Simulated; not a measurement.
**SiH₃Br (singlet): one geometry, many settings at a displaced geometry (v1)**

What do other methods and options give for SiH₃Br (singlet) at this geometry, and how long do they take?

Method: the settings change from run to run; program: unnamed code, Gaussian basis.

15 further runs of the same task are left out: 1 for a known fault of the program, 6 that didn't finish, 8 set aside as unsound or not needed.

## Step 1: What is computed

The geometry is a PBE0/def2-TZVP stationary point (not a proven minimum) with its atoms shifted at random (size 0.040 Å). No spin-orbit coupling is included. The filled d shell of Br may be among the frozen orbitals whatever the setting's name suggests; the logs give the count.

5 atoms, charge 0, spin multiplicity 1.

Atoms are counted from 1 here; the program's logs count them from 0.

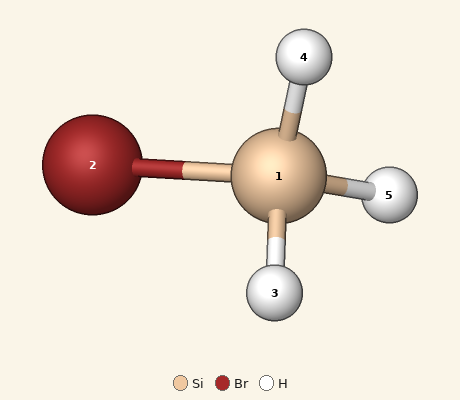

The geometry (silicon light orange, bromine red, hydrogen white); atoms are numbered from 1 in the order of the file.

## Step 2: MP2 on UHF/cc-pVDZ

in.yaml

```yaml
crystal:
  periodic: [false, false, false]
  atoms:
    - {symbol: Si, position_ang: [-1.583299, 0.000526, 0.013344]}
    - {symbol: Br, position_ang: [0.635469, -0.000336, -0.003307]}
    - {symbol: H, position_ang: [-2.013368, 1.445247, -0.037416]}
    - {symbol: H, position_ang: [-2.098620, -0.726307, 1.206208]}
    - {symbol: H, position_ang: [-2.147054, -0.706968, -1.278469]}
basis:
  gaussian: {orbitals: cc-pVDZ}
magnetization: {spin_polarized: true, initial_magnetization: 0}
correlation: {method: mp2, electrons: outside_noble_gas}
```

Launch:

```sh
dft run in.yaml --threads 1 --pin off --events-out ev --progress --plain --max-ram 2393MiB
```

The program printed:

```text
Functional definition: HF
  name "HF"
  cite "Fock, Z. Phys. 61, 126 (1930) doi:10.1007/BF01340294"
  parent pbe
  exchange = exact_x
  correlation = 0
626 factors; integrals over basis functions are off by at most 1.1e-3 eV
mean field evaluation 1: about -77908.2012 eV, gradient 8.5e0 eV
mean field evaluation 2: about -77908.2026 eV, gradient 8.5e0 eV
mean field evaluation 4: about -77908.8646 eV, gradient 9.0e-1 eV
mean field evaluation 8: about -77908.8720 eV, gradient 1.2e-6 eV
mean field -77908.87204975 eV, -2863.0982392980 hartree, gradient 2.2e-6 eV, S^2 0.000000; 0 other end points of the search recorded, 0 dependent functions left out
19 core orbitals not correlated: weight in the atoms' cores, before any rotation towards them, 1.000 or more for the frozen orbitals, at most 0.000 for the correlated occupied ones
reference -77908.87204975 eV, -2863.0982392980 hartree; 7, 7 occupied and 34, 34 virtual orbitals, 626 factors
second order -5.97476622 eV of doubles, -0.00000000 eV of singles
Total energy: -77914.84681597 eV, -2863.3178079067 hartree
```

Wall time 0.99 s (1 thread of Arm Neoverse V1, shared host).

From the report: ⟨S²⟩ of the determinant 0.000 (pure singlet: 0.00).

## Step 3: CCSD on RHF/STO-3G

Changes to in.yaml since step 2:

```diff
@@ -9,4 +9,4 @@
 basis:
-  gaussian: {orbitals: cc-pVDZ}
-magnetization: {spin_polarized: true, initial_magnetization: 0}
-correlation: {method: mp2, electrons: outside_noble_gas}
+  gaussian: {orbitals: STO-3G}
+magnetization: {spin_polarized: false}
+correlation: {method: ccsd, electrons: outside_noble_gas}
```

The command is unchanged.

The program printed:

```text
Functional definition: HF
  name "HF"
  cite "Fock, Z. Phys. 61, 126 (1930) doi:10.1007/BF01340294"
  parent pbe
  exchange = exact_x
  correlation = 0
309 factors; integrals over basis functions are off by at most 3.7e-5 eV
mean field evaluation 1: about -77062.7045 eV, gradient 1.4e1 eV
mean field evaluation 2: about -77062.7148 eV, gradient 1.4e1 eV
mean field evaluation 4: about -77063.7178 eV, gradient 5.8e-1 eV
mean field evaluation 8: about -77063.7201 eV, gradient 2.4e-6 eV
mean field -77063.72010050 eV, -2832.0394780277 hartree, gradient 9.1e-6 eV, S^2 0.000000; 0 other end points of the search recorded, 0 dependent functions left out
19 core orbitals not correlated: weight in the atoms' cores, before any rotation towards them, 1.000 or more for the frozen orbitals, at most 0.000 for the correlated occupied ones
reference -77063.72010050 eV, -2832.0394780277 hartree; 7, 7 occupied and 4, 4 virtual orbitals, 309 factors
second order -1.32674717 eV of doubles, -0.00000000 eV of singles
cycle   1  -1.72111018 eV  change   -3.9e-1 eV  update   5.5e-2
cycle   2  -1.94038528 eV  change   -2.2e-1 eV  update   2.1e-2
cycle   3  -1.94496322 eV  change   -4.6e-3 eV  update   2.3e-3
cycle   4  -1.94572861 eV  change   -7.7e-4 eV  update   9.6e-4
cycle   5  -1.94606349 eV  change   -3.3e-4 eV  update   2.8e-4
cycle   6  -1.94605019 eV  change    1.3e-5 eV  update   4.6e-5
cycle   7  -1.94603870 eV  change    1.1e-5 eV  update   1.3e-5
Total energy: -77065.66613920 eV, -2832.1109936310 hartree
```

It took 0.18 s on 1 thread of Arm Neoverse V1, shared host.

From the report: correlation -1.9460 eV; T1 0.005; largest double amplitude 0.08.

## Step 4: MP2 on RHF/6-31G

Changes to in.yaml since step 3:

```diff
@@ -9,4 +9,5 @@
 basis:
-  gaussian: {orbitals: STO-3G}
+  gaussian: {orbitals: 6-31G}
 magnetization: {spin_polarized: false}
-correlation: {method: ccsd, electrons: outside_noble_gas}
+correlation: {method: mp2, electrons: all}
+scf: {lower_state_search: off}
```

Launched as before.

The program printed:

```text
Functional definition: HF
  name "HF"
  cite "Fock, Z. Phys. 61, 126 (1930) doi:10.1007/BF01340294"
  parent pbe
  exchange = exact_x
  correlation = 0
these checks for a lower state are left out or cut short: stability, starts, cluster_reference, orbital_swaps, neighbouring_geometries, increment
500 factors; integrals over basis functions are off by at most 5.6e-4 eV
mean field evaluation 1: about -77897.0224 eV, gradient 1.1e1 eV
mean field evaluation 2: about -77897.0264 eV, gradient 1.1e1 eV
mean field evaluation 4: about -77897.5715 eV, gradient 1.2e0 eV
mean field evaluation 8: about -77897.5739 eV, gradient 3.0e-4 eV
mean field -77897.57393268 eV, -2862.6830411541 hartree, gradient 1.4e-6 eV, S^2 0.000000; 0 other end points of the search recorded, 0 dependent functions left out
reference -77897.57393268 eV, -2862.6830411541 hartree; 26, 26 occupied and 22, 22 virtual orbitals, 500 factors
second order -7.74301347 eV of doubles, -0.00000000 eV of singles
Total energy: -77905.31694615 eV, -2862.9675916506 hartree
Checks for a lower state left out: stability, starts, cluster_reference, orbital_swaps, neighbouring_geometries, increment
```

Wall time 0.51 s (1 thread of Arm Neoverse V1, shared host).

## Step 5: CISD/6-31G

Changes to in.yaml since step 4:

```diff
@@ -10,4 +10,3 @@
   gaussian: {orbitals: 6-31G}
-magnetization: {spin_polarized: false}
-correlation: {method: mp2, electrons: all}
-scf: {lower_state_search: off}
+correlation: {active_space: {ras: {orbitals: [7, 0, 22], electrons: 14, max_holes: 2, max_particles: 2}, fixed_orbitals: true}}
+output: {forces: true}
```

The command is unchanged.

The program printed:

```text
Functional definition: HF
  name "HF"
  cite "Fock, Z. Phys. 61, 126 (1930) doi:10.1007/BF01340294"
  parent pbe
  exchange = exact_x
  correlation = 0
500 factors; integrals over basis functions are off by at most 5.6e-4 eV
mean field evaluation 1: about -77897.0224 eV, gradient 1.1e1 eV
mean field evaluation 2: about -77897.0264 eV, gradient 1.1e1 eV
mean field evaluation 4: about -77897.5715 eV, gradient 1.2e0 eV
mean field evaluation 8: about -77897.5739 eV, gradient 3.0e-4 eV
mean field -77897.57393268 eV, -2862.6830411541 hartree, gradient 1.4e-6 eV, S^2 0.000000; 0 other end points of the search recorded, 0 dependent functions left out
reference -77897.57393268 eV, -2862.6830411541 hartree; 26, 26 occupied and 22, 22 virtual orbitals, 500 factors
state -77900.65733599 eV, -2862.7963541354 hartree
the calculation of the forces begins
Total energy: -77900.65733599 eV, -2862.7963541354 hartree
Atom 0 at    -1.583299     0.000526     0.013344 Å, force    -2.300733    -0.176899    -1.236832 eV/Å
Atom 1 at     0.635469    -0.000336    -0.003307 Å, force     1.994332    -0.105761    -0.002722 eV/Å
Atom 2 at    -2.013368     1.445247    -0.037416 Å, force    -0.088274    -0.084094     0.140596 eV/Å
Atom 3 at    -2.098620    -0.726307     1.206208 Å, force    -0.054036    -0.045040     0.272843 eV/Å
Atom 4 at    -2.147054    -0.706968    -1.278469 Å, force     0.448710     0.411794     0.826115 eV/Å
Dipole moment:    -0.444098     0.002956     0.045386 e Å
```

It took 1.8 s on 1 thread of Arm Neoverse V1, shared host.

From the report: 33,727 determinants.

## Step 6: CCSD on UHF/def2-mTZVP

Changes to in.yaml since step 5:

```diff
@@ -9,4 +9,6 @@
 basis:
-  gaussian: {orbitals: 6-31G}
-correlation: {active_space: {ras: {orbitals: [7, 0, 22], electrons: 14, max_holes: 2, max_particles: 2}, fixed_orbitals: true}}
-output: {forces: true}
+  gaussian: {orbitals: def2-mTZVP}
+magnetization: {spin_polarized: true, initial_magnetization: 0}
+hamiltonian: {pseudopotentials: {relativity: scalar}}
+correlation: {method: ccsd, electrons: outside_noble_gas}
+accuracy: high
```

Same command.

The program printed:

```text
Functional definition: HF
  name "HF"
  cite "Fock, Z. Phys. 61, 126 (1930) doi:10.1007/BF01340294"
  parent pbe
  exchange = exact_x
  correlation = 0
1198 factors; integrals over basis functions are off by at most 4.8e-9 eV
mean field evaluation 1: about -78597.0243 eV, gradient 8.5e0 eV
mean field evaluation 2: about -78597.0303 eV, gradient 8.5e0 eV
mean field evaluation 4: about -78597.7241 eV, gradient 1.2e0 eV
mean field evaluation 8: about -78597.7338 eV, gradient 8.9e-4 eV
mean field evaluation 16: about -78597.7266 eV, gradient 2.2e-1 eV
mean field -78597.73378102 eV, -2888.4134409950 hartree, gradient 4.9e-8 eV, S^2 0.000000; 0 other end points of the search recorded, 0 dependent functions left out
19 core orbitals not correlated: weight in the atoms' cores, before any rotation towards them, 1.000 or more for the frozen orbitals, at most 0.000 for the correlated occupied ones
reference -78597.73378102 eV, -2888.4134409950 hartree; 7, 7 occupied and 41, 41 virtual orbitals, 1198 factors
second order -5.69998732 eV of doubles, -0.00000000 eV of singles
cycle   1  -6.26647028 eV  change   -5.7e-1 eV  update   6.0e-2
cycle   2  -6.49350104 eV  change   -2.3e-1 eV  update   2.1e-2
cycle   3  -6.51261523 eV  change   -1.9e-2 eV  update   5.4e-3
cycle   4  -6.51133322 eV  change    1.3e-3 eV  update   1.5e-3
cycle   5  -6.51099009 eV  change    3.4e-4 eV  update   3.9e-4
cycle   6  -6.51094441 eV  change    4.6e-5 eV  update   1.1e-4
cycle   7  -6.51093313 eV  change    1.1e-5 eV  update   3.0e-5
cycle   8  -6.51093687 eV  change   -3.7e-6 eV  update   9.0e-6
cycle   9  -6.51093793 eV  change   -1.1e-6 eV  update   3.2e-6
cycle  10  -6.51093821 eV  change   -2.7e-7 eV  update   8.9e-7
cycle  11  -6.51093829 eV  change   -8.8e-8 eV  update   2.5e-7
cycle  12  -6.51093821 eV  change    8.6e-8 eV  update   8.6e-8
cycle  13  -6.51093819 eV  change    1.8e-8 eV  update   3.8e-8
cycle  14  -6.51093819 eV  change    2.9e-9 eV  update   2.0e-8
cycle  15  -6.51093815 eV  change    3.4e-8 eV  update   7.3e-8
cycle  16  -6.51093813 eV  change    2.5e-8 eV  update   1.9e-8
cycle  17  -6.51093812 eV  change    4.8e-9 eV  update   4.6e-9
cycle  18  -6.51093812 eV  change    1.4e-9 eV  update   1.5e-9
Total energy: -78604.24471914 eV, -2888.6527135576 hartree
Relativity: scalar
```

Run time: 5.5 s. Hardware: 1 thread of Arm Neoverse V1, shared host; peak memory 0.28 GiB.

From the report: ⟨S²⟩ of the determinant 0.000 (pure singlet: 0.00); correlation -6.5109 eV; T1 0.010; largest double amplitude 0.03.

## Step 7: CCSD on RHF/cc-pVDZ

Changes to in.yaml since step 6:

```diff
@@ -9,6 +9,4 @@
 basis:
-  gaussian: {orbitals: def2-mTZVP}
-magnetization: {spin_polarized: true, initial_magnetization: 0}
-hamiltonian: {pseudopotentials: {relativity: scalar}}
+  gaussian: {orbitals: cc-pVDZ}
+magnetization: {spin_polarized: false}
 correlation: {method: ccsd, electrons: outside_noble_gas}
-accuracy: high
```

Launched as before.

The program printed:

```text
Functional definition: HF
  name "HF"
  cite "Fock, Z. Phys. 61, 126 (1930) doi:10.1007/BF01340294"
  parent pbe
  exchange = exact_x
  correlation = 0
626 factors; integrals over basis functions are off by at most 1.1e-3 eV
mean field evaluation 1: about -77908.2012 eV, gradient 1.2e1 eV
mean field evaluation 2: about -77908.2026 eV, gradient 1.2e1 eV
mean field evaluation 4: about -77908.8646 eV, gradient 1.3e0 eV
mean field evaluation 8: about -77908.8720 eV, gradient 6.2e-6 eV
mean field evaluation 16: about -77908.8719 eV, gradient 1.4e-1 eV
mean field -77908.87204975 eV, -2863.0982392980 hartree, gradient 1.0e-6 eV, S^2 0.000000; 0 other end points of the search recorded, 0 dependent functions left out
19 core orbitals not correlated: weight in the atoms' cores, before any rotation towards them, 1.000 or more for the frozen orbitals, at most 0.000 for the correlated occupied ones
reference -77908.87204975 eV, -2863.0982392980 hartree; 7, 7 occupied and 34, 34 virtual orbitals, 626 factors
second order -5.97476619 eV of doubles, -0.00000000 eV of singles
cycle   1  -6.65746458 eV  change   -6.8e-1 eV  update   6.1e-2
cycle   2  -6.88407589 eV  change   -2.3e-1 eV  update   1.9e-2
cycle   3  -6.90263322 eV  change   -1.9e-2 eV  update   5.4e-3
cycle   4  -6.90090050 eV  change    1.7e-3 eV  update   1.6e-3
cycle   5  -6.90051941 eV  change    3.8e-4 eV  update   3.8e-4
cycle   6  -6.90048396 eV  change    3.5e-5 eV  update   1.0e-4
cycle   7  -6.90048478 eV  change   -8.3e-7 eV  update   2.8e-5
cycle   8  -6.90049020 eV  change   -5.4e-6 eV  update   7.5e-6
Total energy: -77915.77253994 eV, -2863.3518276354 hartree
```

Wall time 1.1 s (1 thread of Arm Neoverse V1, shared host).

From the report: correlation -6.9005 eV; T1 0.009; largest double amplitude 0.04.

## Step 8: BCCD on RHF/def2-mTZVP

Changes to in.yaml since step 7:

```diff
@@ -9,4 +9,4 @@
 basis:
-  gaussian: {orbitals: cc-pVDZ}
+  gaussian: {orbitals: def2-mTZVP}
 magnetization: {spin_polarized: false}
-correlation: {method: ccsd, electrons: outside_noble_gas}
+correlation: {method: bccd, electrons: outside_noble_gas, diis_vectors: 12}
```

Same command.

The program printed:

```text
Functional definition: HF
  name "HF"
  cite "Fock, Z. Phys. 61, 126 (1930) doi:10.1007/BF01340294"
  parent pbe
  exchange = exact_x
  correlation = 0
611 factors; integrals over basis functions are off by at most 1.0e-3 eV
mean field evaluation 1: about -77908.7800 eV, gradient 1.2e1 eV
mean field evaluation 2: about -77908.8569 eV, gradient 1.2e1 eV
mean field evaluation 4: about -77909.5677 eV, gradient 1.7e0 eV
mean field evaluation 8: about -77909.5773 eV, gradient 6.4e-2 eV
mean field evaluation 16: about -77909.4713 eV, gradient 3.1e-1 eV
mean field -77909.57728776 eV, -2863.1241563169 hartree, gradient 4.9e-6 eV, S^2 0.000000; 0 other end points of the search recorded, 0 dependent functions left out
19 core orbitals not correlated: weight in the atoms' cores, before any rotation towards them, 1.000 or more for the frozen orbitals, at most 0.000 for the correlated occupied ones
reference -77909.57728776 eV, -2863.1241563169 hartree; 7, 7 occupied and 41, 41 virtual orbitals, 611 factors
second order -5.68197154 eV of doubles, -0.00000000 eV of singles
cycle   1  -6.25998233 eV  change   -5.8e-1 eV  update   6.0e-2
cycle   2  -6.47295797 eV  change   -2.1e-1 eV  update   2.1e-2
cycle   3  -6.49163573 eV  change   -1.9e-2 eV  update   5.9e-3
cycle   4  -6.49004539 eV  change    1.6e-3 eV  update   1.7e-3
cycle   5  -6.48944591 eV  change    6.0e-4 eV  update   4.4e-4
cycle   6  -6.48934421 eV  change    1.0e-4 eV  update   1.2e-4
cycle   7  -6.48934852 eV  change   -4.3e-6 eV  update   2.9e-5
cycle   8  -6.48935305 eV  change   -4.5e-6 eV  update   9.6e-6
Total energy: -77916.06664081 eV, -2863.3626356428 hartree
```

Run time: 1.2 s. Hardware: 1 thread of Arm Neoverse V1, shared host.

From the report: correlation -6.4894 eV; largest double amplitude 0.03.

## Step 9: MP2 on UHF/6-31G

Changes to in.yaml since step 8:

```diff
@@ -9,4 +9,5 @@
 basis:
-  gaussian: {orbitals: def2-mTZVP}
-magnetization: {spin_polarized: false}
-correlation: {method: bccd, electrons: outside_noble_gas, diis_vectors: 12}
+  gaussian: {orbitals: 6-31G}
+magnetization: {spin_polarized: true, initial_magnetization: 0}
+correlation: {method: mp2, electrons: outside_noble_gas}
+scf: {lower_state_search: full}
```

Launched as before.

The program printed:

```text
Functional definition: HF
  name "HF"
  cite "Fock, Z. Phys. 61, 126 (1930) doi:10.1007/BF01340294"
  parent pbe
  exchange = exact_x
  correlation = 0
500 factors; integrals over basis functions are off by at most 5.6e-4 eV
mean field evaluation 1: about -77897.0224 eV, gradient 7.7e0 eV
mean field evaluation 2: about -77897.0264 eV, gradient 7.8e0 eV
mean field evaluation 4: about -77897.5715 eV, gradient 8.2e-1 eV
mean field evaluation 8: about -77897.5739 eV, gradient 1.5e-5 eV
mean field -77897.57393268 eV, -2862.6830411541 hartree, gradient 9.7e-7 eV, S^2 0.000000; 0 other end points of the search recorded, 0 dependent functions left out
19 core orbitals not correlated: weight in the atoms' cores, before any rotation towards them, 1.000 or more for the frozen orbitals, at most 0.000 for the correlated occupied ones
reference -77897.57393268 eV, -2862.6830411541 hartree; 7, 7 occupied and 22, 22 virtual orbitals, 500 factors
second order -2.57999632 eV of doubles, -0.00000000 eV of singles
Total energy: -77900.15392900 eV, -2862.7778542700 hartree
```

It took 0.69 s on 1 thread of Arm Neoverse V1, shared host.

From the report: ⟨S²⟩ of the determinant 0.000 (pure singlet: 0.00).

## Step 10: CASSCF(6,4)/cc-pVDZ

Changes to in.yaml since step 9:

```diff
@@ -9,5 +9,4 @@
 basis:
-  gaussian: {orbitals: 6-31G}
-magnetization: {spin_polarized: true, initial_magnetization: 0}
-correlation: {method: mp2, electrons: outside_noble_gas}
-scf: {lower_state_search: full}
+  gaussian: {orbitals: cc-pVDZ}
+correlation: {active_space: {window: {electrons: 6, orbitals: 4}}}
+output: {forces: true}
```

Same command.

The program printed:

```text
Functional definition: HF
  name "HF"
  cite "Fock, Z. Phys. 61, 126 (1930) doi:10.1007/BF01340294"
  parent pbe
  exchange = exact_x
  correlation = 0
626 factors; integrals over basis functions are off by at most 1.1e-3 eV
mean field evaluation 1: about -77908.2012 eV, gradient 1.2e1 eV
mean field evaluation 2: about -77908.2026 eV, gradient 1.2e1 eV
mean field evaluation 4: about -77908.8646 eV, gradient 1.3e0 eV
mean field evaluation 8: about -77908.8720 eV, gradient 6.2e-6 eV
mean field -77908.87204975 eV, -2863.0982392980 hartree, gradient 1.0e-6 eV, S^2 0.000000; 0 other end points of the search recorded, 0 dependent functions left out
reference -77908.87204975 eV, -2863.0982392980 hartree; 26, 26 occupied and 34, 34 virtual orbitals, 626 factors
state -77909.28893859 eV, -2863.1135596805 hartree
the calculation of the forces begins
Total energy: -77909.28893859 eV, -2863.1135596805 hartree
Atom 0 at    -1.583299     0.000526     0.013344 Å, force    -1.222590     0.032023    -0.977930 eV/Å
Atom 1 at     0.635469    -0.000336    -0.003307 Å, force     0.454588    -0.103212     0.027619 eV/Å
Atom 2 at    -2.013368     1.445247    -0.037416 Å, force     0.100201    -0.540212     0.195808 eV/Å
Atom 3 at    -2.098620    -0.726307     1.206208 Å, force     0.170385     0.205744    -0.076232 eV/Å
Atom 4 at    -2.147054    -0.706968    -1.278469 Å, force     0.497416     0.405657     0.830735 eV/Å
Dipole moment:    -0.314792    -0.005941     0.030195 e Å
```

Wall time 8.5 s (1 thread of Arm Neoverse V1, shared host).

From the report: 16 determinants; active occupations 2.00, 2.00, 1.98, 0.02.

## Step 11: The runs in one table

Where basis and cores are those of an earlier RCCSDT(Q)/cc-pVDZ run (-77915.9407 eV), and the state is the same kind, the miss against it is given.

```tsv
level	correlated	functions	energy (eV)	from RCCSDT(Q) (meV)	time
MP2 on UHF/cc-pVDZ	outside noble gas	60	-77914.8468	1093.9	0.99 s
CCSD on RHF/STO-3G	outside noble gas	30	-77065.6661		0.18 s
MP2 on RHF/6-31G	all	48	-77905.3169		0.51 s
CISD/6-31G	outside noble gas	48	-77900.6573		1.8 s
CCSD on UHF/def2-mTZVP (relativity set)	outside noble gas	67	-78604.2447		5.5 s
CCSD on RHF/cc-pVDZ	outside noble gas	60	-77915.7725	168.2	1.1 s
BCCD on RHF/def2-mTZVP	outside noble gas	67	-77916.0666		1.2 s
MP2 on UHF/6-31G	outside noble gas	48	-77900.1539		0.69 s
CASSCF(6,4)/cc-pVDZ		60	-77909.2889	6651.8	8.5 s
```

## Step 12: Summary of results

| quantity | value |
| --- | --- |
| runs | 9 |
| quickest | CCSD on RHF/STO-3G, 0.18 s |
| slowest | CASSCF(6,4)/cc-pVDZ, 8.5 s |

**Reading.** Total energies in different bases, with other cores or another treatment of relativity can't be set against each other. CASSCF(6,4)/cc-pVDZ took 47 times as long as CCSD on RHF/STO-3G; the jobs differ in more than the method. Among the correlated runs with a miss given, it spans +168 to +1094 meV. Hartree-Fock, CASSCF and CASCI lack dynamic correlation by design.
